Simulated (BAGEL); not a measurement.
# C3H9N (SMILES CN(C)C) at HF/6-31G(d) (density fitting with cc-pvqz-jkfit, spherical functions)

What is the vertical ionisation energy of C3H9N at HF/6-31G* (density fitting with cc-pvqz-jkfit, spherical functions)? 

Program for the calculation: BAGEL 1.2.2.

**What was measured.**

NIST CCCBDB quotes, for the gas: dipole moment 0.61 D.

The results are compared with them further down.

## Step 1: The system as given

C3H9N: 13 atoms, total charge 0, spin state singlet. SMILES: `CN(C)C`. The shape is that of a PBE0-D4/def2-TZVP optimisation.

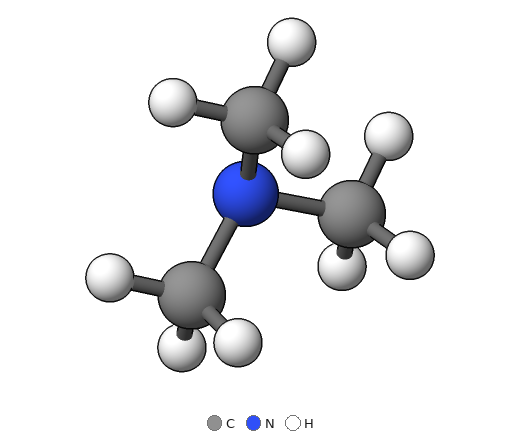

Viewed from a chosen angle; carbon grey, nitrogen blue, hydrogen white.

## Step 2: The energy at HF/6-31G(d) (density fitting with cc-pvqz-jkfit, spherical functions)

hf.json reads:

```json
{ "bagel" : [

{
  "title" : "molecule",
  "basis" : "6-31gs.json",
  "df_basis" : "cc-pvqz-jkfit",
  "angstrom" : "true",
  "geometry" : [
    { "atom" : "C", "xyz" : [      -0.522820,       1.005090,      -0.781840 ] },
    { "atom" : "N", "xyz" : [      -0.423100,      -0.035750,       0.211080 ] },
    { "atom" : "C", "xyz" : [       0.540710,       0.298330,       1.230230 ] },
    { "atom" : "C", "xyz" : [      -0.132100,      -1.313070,      -0.391410 ] },
    { "atom" : "H", "xyz" : [      -1.297590,       0.752880,      -1.509620 ] },
    { "atom" : "H", "xyz" : [      -0.798390,       1.949050,      -0.305860 ] },
    { "atom" : "H", "xyz" : [       0.423440,       1.164740,      -1.332900 ] },
    { "atom" : "H", "xyz" : [       0.266300,       1.241860,       1.707720 ] },
    { "atom" : "H", "xyz" : [       1.567650,       0.404010,       0.831750 ] },
    { "atom" : "H", "xyz" : [       0.555960,      -0.478890,       1.997860 ] },
    { "atom" : "H", "xyz" : [      -0.906730,      -1.567240,      -1.118670 ] },
    { "atom" : "H", "xyz" : [      -0.117020,      -2.091720,       0.374760 ] },
    { "atom" : "H", "xyz" : [       0.843690,      -1.329290,      -0.913080 ] }
  ]
},

{ "title" : "hf" },

{ "title" : "print", "file" : "orbitals.molden", "orbitals" : "true" }

]}
```

The basis set 6-31G* is read from a file made from the Basis Set Exchange's data (not shown).

Run with:

```console
$ BAGEL_NUM_THREADS=1 BAGEL hf.json > hf.out
```

Standard output:

```text
* using 1 threads per process

  ===============================================================
  ===============================================================

  *** Geometry ***

  { "atom" : "C", "xyz" : [     -0.987987,      1.899345,     -1.477463 ] },
  { "atom" : "N", "xyz" : [     -0.799543,     -0.067558,      0.398883 ] },
  { "atom" : "C", "xyz" : [      1.021794,      0.563762,      2.324798 ] },
  { "atom" : "C", "xyz" : [     -0.249633,     -2.481343,     -0.739658 ] },
  { "atom" : "H", "xyz" : [     -2.452090,      1.422737,     -2.852768 ] },
  { "atom" : "H", "xyz" : [     -1.508738,      3.683171,     -0.577992 ] },
  { "atom" : "H", "xyz" : [      0.800186,      2.201040,     -2.518816 ] },
  { "atom" : "H", "xyz" : [      0.503234,      2.346775,      3.227123 ] },
  { "atom" : "H", "xyz" : [      2.962429,      0.763468,      1.571780 ] },
  { "atom" : "H", "xyz" : [      1.050612,     -0.904971,      3.775408 ] },
  { "atom" : "H", "xyz" : [     -1.713471,     -2.961654,     -2.113980 ] },
  { "atom" : "H", "xyz" : [     -0.221136,     -3.952778,      0.708194 ] },
  { "atom" : "H", "xyz" : [      1.594343,     -2.511994,     -1.725471 ] },

  Number of auxiliary basis functions:      883

  Since a DF basis is specified, we compute 2- and 3-index integrals:
    o Being stored without compression. Storage requirement is 0.039 GB

  Number of basis functions:       74
  Number of electrons      :       34

    * METHOD: MOLECULE                             0.76

  *** RHF ***

  === Nuclear Repulsion ===
   139.2860301424

      * DIIS with orbital gradients will be used.

  === RHF iteration (6-31gs.json) ===
      0       -173.12526102          0.01843176           0.11
      1       -173.23867178          0.00842734           0.10
      2       -173.26549304          0.00234162           0.10
      3       -173.26769722          0.00033389           0.10
      4       -173.26775797          0.00008350           0.10
      5       -173.26776405          0.00002058           0.10
      6       -173.26776455          0.00000564           0.10
      7       -173.26776460          0.00000165           0.10
      8       -173.26776460          0.00000021           0.10
      9       -173.26776460          0.00000008           0.10
     10       -173.26776460          0.00000003           0.10
     11       -173.26776460          0.00000000           0.11
    * SCF iteration converged.

    * Permanent dipole moment:
           (   -0.258950,    -0.021884,     0.129180) a.u.

    * METHOD: HF                                   1.46

    * METHOD: PRINT                                0.01

  ===============================================================
```

It took 2.4 s on 1 thread of Arm Neoverse V2, shared host; peak memory 0.15 GiB.

## Step 3: The doublet cation, same level

calc.json reads:

```json
{ "bagel" : [

{
  "title" : "molecule",
  "basis" : "6-31gs.json",
  "df_basis" : "cc-pvqz-jkfit",
  "angstrom" : true,
  "geometry" : [
    { "atom" : "C", "xyz" : [      -0.522820,       1.005090,      -0.781840 ] },
    { "atom" : "N", "xyz" : [      -0.423100,      -0.035750,       0.211080 ] },
    { "atom" : "C", "xyz" : [       0.540710,       0.298330,       1.230230 ] },
    { "atom" : "C", "xyz" : [      -0.132100,      -1.313070,      -0.391410 ] },
    { "atom" : "H", "xyz" : [      -1.297590,       0.752880,      -1.509620 ] },
    { "atom" : "H", "xyz" : [      -0.798390,       1.949050,      -0.305860 ] },
    { "atom" : "H", "xyz" : [       0.423440,       1.164740,      -1.332900 ] },
    { "atom" : "H", "xyz" : [       0.266300,       1.241860,       1.707720 ] },
    { "atom" : "H", "xyz" : [       1.567650,       0.404010,       0.831750 ] },
    { "atom" : "H", "xyz" : [       0.555960,      -0.478890,       1.997860 ] },
    { "atom" : "H", "xyz" : [      -0.906730,      -1.567240,      -1.118670 ] },
    { "atom" : "H", "xyz" : [      -0.117020,      -2.091720,       0.374760 ] },
    { "atom" : "H", "xyz" : [       0.843690,      -1.329290,      -0.913080 ] }
  ]
},

{
  "title" : "uhf",
  "charge" : 1,
  "nopen" : 1
},

{
  "title" : "print",
  "file" : "orbitals.molden",
  "orbitals" : true
}

]}
```

The basis set 6-31G* is read from a file made from the Basis Set Exchange's data (not shown).

Run with:

```console
$ BAGEL_NUM_THREADS=1 BAGEL calc.json > calc.out
```

Standard output:

```text
* using 1 threads per process

  ===============================================================
  ===============================================================

  *** Geometry ***

  { "atom" : "C", "xyz" : [     -0.987987,      1.899345,     -1.477463 ] },
  { "atom" : "N", "xyz" : [     -0.799543,     -0.067558,      0.398883 ] },
  { "atom" : "C", "xyz" : [      1.021794,      0.563762,      2.324798 ] },
  { "atom" : "C", "xyz" : [     -0.249633,     -2.481343,     -0.739658 ] },
  { "atom" : "H", "xyz" : [     -2.452090,      1.422737,     -2.852768 ] },
  { "atom" : "H", "xyz" : [     -1.508738,      3.683171,     -0.577992 ] },
  { "atom" : "H", "xyz" : [      0.800186,      2.201040,     -2.518816 ] },
  { "atom" : "H", "xyz" : [      0.503234,      2.346775,      3.227123 ] },
  { "atom" : "H", "xyz" : [      2.962429,      0.763468,      1.571780 ] },
  { "atom" : "H", "xyz" : [      1.050612,     -0.904971,      3.775408 ] },
  { "atom" : "H", "xyz" : [     -1.713471,     -2.961654,     -2.113980 ] },
  { "atom" : "H", "xyz" : [     -0.221136,     -3.952778,      0.708194 ] },
  { "atom" : "H", "xyz" : [      1.594343,     -2.511994,     -1.725471 ] },

  Number of auxiliary basis functions:      883

  Since a DF basis is specified, we compute 2- and 3-index integrals:
    o Being stored without compression. Storage requirement is 0.039 GB

  Number of basis functions:       74
  Number of electrons      :       34

    * METHOD: MOLECULE                             0.77

  *** Open-shell HF ***

  === Nuclear Repulsion ===
   139.2860301424

      * DIIS with orbital gradients will be used.

  === UHF iteration (6-31gs.json) ===
      0       -172.88507581          0.02690958           0.21
      1       -172.98573449          0.00811904           0.21
      2       -172.99915175          0.00352204           0.20
      3       -173.00233614          0.00179653           0.21
      4       -173.00341597          0.00053376           0.21
      5       -173.00360193          0.00015638           0.22
      6       -173.00362504          0.00003932           0.22
      7       -173.00363165          0.00002001           0.21
      8       -173.00363480          0.00000680           0.22
      9       -173.00363530          0.00000177           0.22
     10       -173.00363534          0.00000063           0.21
     11       -173.00363535          0.00000031           0.21
     12       -173.00363536          0.00000013           0.21
     13       -173.00363536          0.00000007           0.21
     14       -173.00363536          0.00000003           0.22
     15       -173.00363536          0.00000001           0.23
     16       -173.00363536          0.00000000           0.21
    * SCF iteration converged.

    * S^2 (UHF) is 0.7634

    * Permanent dipole moment:
           (   -0.187710,    -0.015853,     0.093644) a.u.

    * METHOD: UHF                                  3.87

    * METHOD: PRINT                                0.01

  ===============================================================
```

Wall time 4.8 s (1 thread of Arm Neoverse V2, shared host); peak memory 0.15 GiB.

## Step 4: Results

Level: HF/6-31G* (density fitting with cc-pvqz-jkfit, spherical functions).

```
                                          quantity          value
                       singlet C3H9N: total energy  -173.26776 Eh
                      singlet C3H9N: dipole moment         0.74 D
                        singlet C3H9N: HOMO energy       -9.49 eV
                        singlet C3H9N: LUMO energy        6.06 eV
                      singlet C3H9N: HOMO–LUMO gap       15.56 eV
                      doublet cation: total energy  -173.00364 Eh
                              doublet cation: ⟨S²⟩          0.763
vertical ionisation energy (to the doublet cation)       7.187 eV
```

In words: Removing an electron at fixed nuclei costs 7.19 eV (166 kcal/mol). The negative HOMO energy of the first species, 9.49 eV, lies 2.31 eV above that difference. At HF/6-31G*: Experiment gives 0.61 D for the dipole moment (NIST CCCBDB), so the computed value is 0.13 D (21 %) too high.
